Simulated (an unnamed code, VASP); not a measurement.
**HoBi: VASP beside the unnamed code**

Wanted: the spread between two codes on one cell, functional and k mesh.

Calculated with the unnamed code; plane waves, with VASP 6.6.1 beside it; single point at PBE, DFT+U.

In doubt: a part-filled 4f shell, where there is one, can sit in one of many states, so energies may not be the lowest and differences between runs may mislead; derivatives with an open 4f shell can jump between states, which bears on forces and vibrations.

## (1) Starting point

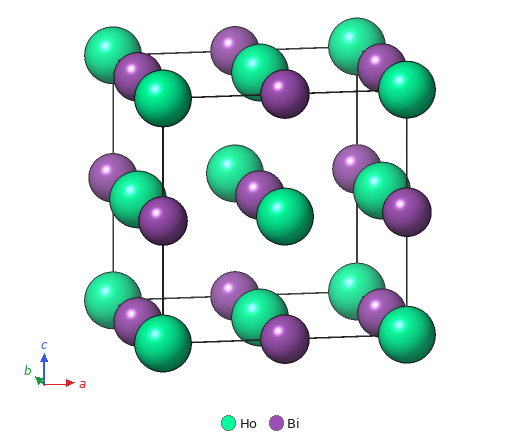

The starting structure, seen slightly off an axis (holmium green, bismuth purple). This picture shows the conventional cell, with its axes. Some periodic images of atoms are drawn too.

As a file:

```xyz
2
Lattice="0.0000 3.1140 3.1140 3.1140 0.0000 3.1140 3.1140 3.1140 0.0000" Properties=species:S:1:pos:R:3 pbc="T T T"
Ho    0.0000    0.0000    0.0000
Bi    3.1140    3.1140    3.1140
```

## (2) VASP: single point, PBE, DFT+U

A single point gives forces, pressure and levels at one fixed geometry, so differences don't come from the geometry; what else differs is listed under the comparison.

Lines of VASP's logs that name or quote its potential files are left out.

Contents of INCAR:

```
SYSTEM = HoBi
PREC = Accurate
ENCUT = 420
EDIFF = 1E-06
NELM = 150
ISMEAR = -1
SIGMA = 0.15
LREAL = .FALSE.
ALGO = Normal
GGA = PE
NBANDS = 25
ISPIN = 2
MAGMOM = 4 0
LDAU = .TRUE.
LDAUTYPE = 2
LDAUL = 3 -1
LDAUU = 6 0
LDAUJ = 0 0
LDAUPRINT = 1
LASPH = .TRUE.
LMAXMIX = 6
AMIX = 0.2
BMIX = 1E-04
AMIX_MAG = 0.8
BMIX_MAG = 1E-04
LORBIT = 11
LWAVE = .FALSE.
LCHARG = .TRUE.
KPAR = 4
```

Contents of POSCAR:

```
HoBi
1.0
    0.0000000000      3.1140000000      3.1140000000
    3.1140000000      0.0000000000      3.1140000000
    3.1140000000      3.1140000000      0.0000000000
Ho Bi
1 1
Direct
    0.0000000000      0.0000000000      0.0000000000
    0.5000000000      0.5000000000      0.5000000000
```

Contents of KPOINTS:

```
Automatic mesh
0
Gamma
10 10 10
0 0 0
```

Potentials, in the order of the species: Ho and Bi_d (PBE family, release 64).

Command:

```console
$ mpirun -np 4 vasp_std
```

Numbers of over 12 decimals in the logs are rounded to 6 here.

Log:

```text
[banner, memory and clock lines left out]
running    4 mpi-ranks, on    1 nodes
 distrk:  each k-point on    1 cores,    4 groups
 distr:  one band on    1 cores,    1 groups

 POSCAR found type information on POSCAR HoBi
 POSCAR found :  2 types and       2 ions
 LDA part: xc-table for (Slater+PW92), standard interpolation
 POSCAR, INCAR and KPOINTS ok, starting setup
 FFT: planning ... GRIDC
 FFT: planning ... GRID_SOFT
 FFT: planning ... GRID
 WAVECAR not read
 entering main loop
       N       E                     dE             d eps       ncg     rms          rms(c)
DAV:   1     0.259009288293E+03    0.25901E+03   -0.14073E+04  6390   0.606E+03
DAV:   2     0.331792809199E+02   -0.22583E+03   -0.21634E+03  6065   0.600E+02
DAV:   3    -0.163027552137E+01   -0.34810E+02   -0.33504E+02  6307   0.156E+02
DAV:   4    -0.498592092574E+01   -0.33556E+01   -0.33272E+01  8509   0.428E+01
DAV:   5    -0.535303096948E+01   -0.36711E+00   -0.36502E+00  8511   0.139E+01    0.290E+01
DAV:   6    -0.635253993538E+01   -0.99951E+00   -0.15240E+00  7813   0.407E+01    0.223E+01
DAV:   7    -0.655910651685E+01   -0.20657E+00   -0.73483E-01  7385   0.185E+01    0.200E+01
DAV:   8    -0.827749439201E+01   -0.17184E+01   -0.48880E+00  7677   0.374E+01    0.134E+01
DAV:   9    -0.955572496644E+01   -0.12782E+01   -0.61683E-01  8817   0.255E+01    0.201E+01
DAV:  10    -0.945829133775E+01    0.97434E-01   -0.18683E-01  7560   0.895E+00    0.201E+01
DAV:  11    -0.944878397763E+01    0.95074E-02   -0.33630E-02  8696   0.243E+00    0.154E+01
DAV:  12    -0.100489131913E+02   -0.60013E+00   -0.53462E-01  6842   0.256E+01    0.102E+01
DAV:  13    -0.103121758736E+02   -0.26326E+00   -0.97602E-02  7200   0.554E+00    0.818E+00
DAV:  14    -0.105150983675E+02   -0.20292E+00   -0.15978E-02  7228   0.279E+00    0.559E+00
[...]
DAV:  30    -0.105976077462E+02   -0.17121E-03   -0.16101E-03  9009   0.636E-01    0.195E-01
DAV:  31    -0.105976786667E+02   -0.70920E-04   -0.23856E-04  8781   0.125E-01    0.163E-01
DAV:  32    -0.105975990711E+02    0.79596E-04   -0.25111E-05  8664   0.686E-02    0.137E-01
DAV:  33    -0.105976536400E+02   -0.54569E-04   -0.67250E-06  5468   0.486E-02    0.151E-01
DAV:  34    -0.105976732603E+02   -0.19620E-04   -0.14689E-04  6346   0.307E-01    0.939E-02
DAV:  35    -0.105976890339E+02   -0.15774E-04   -0.80036E-05  8627   0.138E-01    0.295E-02
DAV:  36    -0.105976970120E+02   -0.79781E-05   -0.57193E-05  7075   0.189E-01    0.914E-02
DAV:  37    -0.105976974317E+02   -0.41969E-06   -0.89559E-06  7941   0.297E-02
   1 F= -.10597697E+02 E0= -.10533356E+02  d E =-.128684E+00  mag=     3.7942
```

Hardware: 4 MPI ranks of Intel Xeon 6975P-C (Granite Rapids), shared host.

Parts of OUTCAR (step 2):

```text
ion  position               nearest neighbor table
   1  0.000  0.000  0.000-   2 3.11   2 3.11   2 3.11   2 3.11   2 3.11   2 3.11
   2  0.500  0.500  0.500-   1 3.11   1 3.11   1 3.11   1 3.11   1 3.11   1 3.11

  LATTYP: Found a face centered cubic cell.
 ALAT       =     6.2280000000

 Subroutine GETGRP returns: Found 48 space group operations
 (whereof 48 operations were pure point group operations)

The static configuration has the point symmetry O_h .

 Found     47 irreducible k-points:

   k-points           NKPTS =     47   k-points in BZ     NKDIM =     47   number of bands    NBANDS=     25

   dimension x,y,z NGX =    30 NGY =   30 NGZ =   30
   dimension x,y,z NGXF=    60 NGYF=   60 NGZF=   60

   ENCUT  =  420.0 eV  30.87 Ry    5.56 a.u.   7.36  7.36  7.36*2*pi/ulx,y,z

   NELECT =      36.0000    total number of electrons

 k-points in reciprocal lattice and weights: Automatic mesh
   0.00000000  0.00000000  0.00000000       0.001
   0.10000000  0.00000000  0.00000000       0.008
   0.20000000  0.00000000  0.00000000       0.008
   0.30000000  0.00000000  0.00000000       0.008
   0.40000000  0.00000000  0.00000000       0.008
   0.50000000  0.00000000  0.00000000       0.004
   0.10000000  0.10000000  0.00000000       0.006
   0.20000000  0.10000000  0.00000000       0.024
   0.30000000  0.10000000  0.00000000       0.024
[...]
-0.30000000  0.40000000  0.20000000       0.024
  -0.30000000  0.50000000  0.20000000       0.012

atom =   1  type =  1  l = 3

 onsite density matrix

spin component  1

  0.9926 -0.0000 -0.0006  0.0000 -0.0000  0.0000 -0.0000
 -0.0000  0.9932  0.0000 -0.0000 -0.0000 -0.0000  0.0000
 -0.0006  0.0000  0.9929 -0.0000 -0.0000  0.0000 -0.0000
  0.0000 -0.0000 -0.0000  0.9921  0.0000 -0.0000 -0.0000
 -0.0000 -0.0000 -0.0000  0.0000  0.9929  0.0000  0.0006
  0.0000 -0.0000  0.0000 -0.0000  0.0000  0.9933  0.0000
 -0.0000  0.0000 -0.0000 -0.0000  0.0006  0.0000  0.9926

spin component  2

  0.6184 -0.0000  0.4772 -0.0000  0.0000  0.0000  0.0000
 -0.0000  0.2335 -0.0000  0.0000 -0.0000  0.0000 -0.0000
  0.4772 -0.0000  0.3720 -0.0000 -0.0000  0.0000  0.0000
 -0.0000  0.0000 -0.0000  0.9881  0.0000 -0.0000 -0.0000
  0.0000 -0.0000 -0.0000  0.0000  0.3720  0.0000 -0.4772
  0.0000  0.0000  0.0000 -0.0000  0.0000  0.0024 -0.0000
  0.0000 -0.0000  0.0000 -0.0000 -0.4772 -0.0000  0.6184

 occupancies and eigenvectors

  o =  0.0024  v =  0.0000  0.0000  0.0000  0.0000  0.0000  0.0000  0.0000  0.6124  0.0000 -0.7906  0.0000 -0.0001  0.0000 -0.0000      0.0000  0.0000  0.0000  0.0000  0.0000  0.0000  0.0000  0.0000  0.0000  0.0000  0.0000  0.0000  0.0000  0.0000
  o =  0.0024  v =  0.0000  0.0000  0.0000  0.0000  0.0000  0.0000  0.0000  0.0000  0.0000 -0.0001  0.0000  0.7906 -0.0006  0.6124      0.0000  0.0000  0.0000  0.0000  0.0000  0.0000  0.0000  0.0000  0.0000  0.0000  0.0000  0.0000  0.0000  0.0000
  o =  0.0024  v =  0.0000  0.0000  0.0000  0.0000  0.0000  0.0000  0.0000  0.0000  0.0000 -0.0000 -0.0000 -0.0004 -1.0000 -0.0003      0.0000  0.0000  0.0000  0.0000  0.0000  0.0000  0.0000  0.0000  0.0000  0.0000  0.0000  0.0000  0.0000  0.0000
[...]
o =  0.9881  v =  0.0000  0.0000  0.0000  0.0000  0.0000  0.0000  0.0000  0.7906  0.0000  0.6124 -0.0000 -0.0000  0.0000  0.0000      0.0000  0.0000  0.0000  0.0000  0.0000  0.0000  0.0000  0.0000  0.0000  0.0000  0.0000  0.0000  0.0000  0.0000
  o =  0.9881  v =  0.0000  0.0000  0.0000  0.0000  0.0000  0.0000  0.0000  0.0000  0.0000 -0.0000 -0.0019 -0.6124 -0.0000  0.7906      0.0000  0.0000  0.0000  0.0000  0.0000  0.0000  0.0000  0.0000  0.0000  0.0000  0.0000  0.0000  0.0000  0.0000
  o =  0.9921  v =  0.0000 -0.0000 -0.0000 -1.0000  0.0019 -0.0000 -0.0024  0.0000  0.0000  0.0000  0.0000  0.0000  0.0000  0.0000      0.0000  0.0000  0.0000  0.0000  0.0000  0.0000  0.0000  0.0000  0.0000  0.0000  0.0000  0.0000  0.0000  0.0000
  o =  0.9921  v = -0.7906 -0.0000 -0.6124  0.0000 -0.0000  0.0000 -0.0000  0.0000  0.0000  0.0000  0.0000  0.0000  0.0000  0.0000      0.0000  0.0000  0.0000  0.0000  0.0000  0.0000  0.0000  0.0000  0.0000  0.0000  0.0000  0.0000  0.0000  0.0000
  o =  0.9921  v =  0.0000  0.0000  0.0000  0.0030  0.6124  0.0000 -0.7906  0.0000  0.0000  0.0000  0.0000  0.0000  0.0000  0.0000      0.0000  0.0000  0.0000  0.0000  0.0000  0.0000  0.0000  0.0000  0.0000  0.0000  0.0000  0.0000  0.0000  0.0000
  o =  0.9932  v =  0.0000  1.0000 -0.0000 -0.0000  0.0000 -0.0000  0.0000  0.0000  0.0000  0.0000  0.0000  0.0000  0.0000  0.0000      0.0000  0.0000  0.0000  0.0000  0.0000  0.0000  0.0000  0.0000  0.0000  0.0000  0.0000  0.0000  0.0000  0.0000
  o =  0.9933  v =  0.6124 -0.0000 -0.7906  0.0000 -0.0000  0.0000 -0.0000  0.0000  0.0000  0.0000  0.0000  0.0000  0.0000  0.0000      0.0000  0.0000  0.0000  0.0000  0.0000  0.0000  0.0000  0.0000  0.0000  0.0000  0.0000  0.0000  0.0000  0.0000
  o =  0.9933  v =  0.0000  0.0000  0.0000 -0.0000 -0.7905 -0.0119 -0.6123  0.0000  0.0000  0.0000  0.0000  0.0000  0.0000  0.0000      0.0000  0.0000  0.0000  0.0000  0.0000  0.0000  0.0000  0.0000  0.0000  0.0000  0.0000  0.0000  0.0000  0.0000
  o =  0.9933  v =  0.0000  0.0000  0.0000 -0.0000 -0.0094  0.9999 -0.0073  0.0000  0.0000  0.0000  0.0000  0.0000  0.0000  0.0000      0.0000  0.0000  0.0000  0.0000  0.0000  0.0000  0.0000  0.0000  0.0000  0.0000  0.0000  0.0000  0.0000  0.0000

 average (electrostatic) potential at core
       1 -37.4380       2-104.9115

 E-fermi :   4.8824

 spin component 1
 k-point     1 :       0.0000    0.0000    0.0000
  band No.  band energies     occupation
    ...
     13      -2.3018      1.00000
     14      -2.3018      1.00000
     15      -1.2139      1.00000
     16      -1.2139      1.00000
     17      -1.2139      1.00000
     18       6.2505      0.00011
     19       6.2505      0.00011
     20       6.2505      0.00011
     21       6.5031      0.00002
     22       6.5031      0.00002
    ...

 k-point     2 :       0.1000    0.0000    0.0000
  band No.  band energies     occupation
    ...
     13      -2.3029      1.00000
     14      -2.3017      1.00000
     15      -1.2127      1.00000
     16      -1.2105      1.00000
     17      -1.2104      1.00000
     18       4.9059      0.46089
     19       5.5426      0.01211
     20       5.5426      0.01211
     21       6.7301      0.00000
     22       6.7301      0.00000
    ...

 k-point     3 :       0.2000    0.0000    0.0000
  band No.  band energies     occupation
    ...
     16      -1.2015      1.00000
     17      -1.2014      1.00000
     18       3.3625      0.99996
     19       4.7097      0.75970
     20       4.7097      0.75970
     21       6.8516      0.00000
     22       7.0587      0.00000
     23       7.0587      0.00000
     24       9.5336      0.00000
     25       9.5336      0.00000

 k-point     4 :       0.3000    0.0000    0.0000
  band No.  band energies     occupation
    ...
     16      -1.1898      1.00000
     17      -1.1898      1.00000
     18       2.0530      1.00000
     19       4.0676      0.99564
     20       4.0676      0.99564
     21       7.0913      0.00000
     22       7.5298      0.00000
     23       7.5298      0.00000
     24      10.5421      0.00000
     25      10.8478      0.00000

 k-point     5 :       0.4000    0.0000    0.0000
  band No.  band energies     occupation
    ...
     16      -1.1798      1.00000
     17      -1.1666      1.00000
     18       1.1263      1.00000
     19       3.6676      0.99970
     20       3.6676      0.99970
     21       7.5861      0.00000
     22       8.0320      0.00000
     23       8.0320      0.00000
     24       9.4211      0.00000
     25      11.6994      0.00000

 k-point     6 :       0.5000    0.0000    0.0000
  band No.  band energies     occupation
    ...
     16      -1.1757      1.00000
     17      -1.1478      1.00000
     18       0.7756      1.00000
     19       3.5319      0.99988
     20       3.5319      0.99988
     21       8.2795      0.00000
     22       8.2795      0.00000
     23       8.3202      0.00000
     24       8.4222      0.00000
     25      11.6841      0.00000

  Total        1.5108073      1.5108073      1.5108073      0.0000000      0.0000000     -0.0000000
  in kB       40.0805656     40.0805656     40.0805656      0.0000000      0.0000000     -0.0000000
  external PRESSURE =      40.0805656 kB  Pullay stress =       0.0000000 kB

  energy-cutoff  :      420.00
  volume of cell :       60.39
      direct lattice vectors                 reciprocal lattice vectors
     0.000000000  3.114000000  3.114000000    -0.160565189  0.160565189  0.160565189
     3.114000000  0.000000000  3.114000000     0.160565189 -0.160565189  0.160565189
     3.114000000  3.114000000  0.000000000     0.160565189  0.160565189 -0.160565189

 POSITION                                       TOTAL-FORCE (eV/Angst)
 -----------------------------------------------------------------------------------
      0.00000      0.00000      0.00000         0.000000      0.000000     -0.000000
      3.11400      3.11400      3.11400        -0.000000     -0.000000      0.000000
 -----------------------------------------------------------------------------------
    total drift:                                0.000000      0.000000      0.000000

  FREE ENERGIE OF THE ION-ELECTRON SYSTEM (eV)
  ---------------------------------------------------
  free  energy   TOTEN  =       -10.5976974317 eV

  energy  without entropy=      -10.4690135865  energy(sigma->0) =      -10.53335551

 total charge
# of ion       s       p       d       f       tot
--------------------------------------------------
    1        2.066   5.737   0.490  10.148  18.440
    2        1.434   1.774   9.882   0.000  13.090
--------------------------------------------------
tot          3.499   7.510  10.372  10.148  31.530

 magnetization (x)
# of ion       s       p       d       f       tot
--------------------------------------------------
    1        0.003  -0.031   0.024   3.742   3.738
    2       -0.002  -0.012   0.000   0.000  -0.014
--------------------------------------------------
tot          0.001  -0.043   0.024   3.742   3.724

[... 6 further parts left out ...]
```

The run ends at a pressure of 4.01 GPa.

(Continued in part 2 of 2.)

[Lines on the potential files, build, host, timing and source positions are cut from VASP's logs without a mark.]

[Logs are printed without paths, hosts, clocks, repeated set-up lines and the standing remarks that a program may print on its own settings, such as how far it seeks lower states.]

[Hosts, paths, dates, database ids (printed as entryN), source tags and the programs' standing remarks are cut or masked in the printed files.]
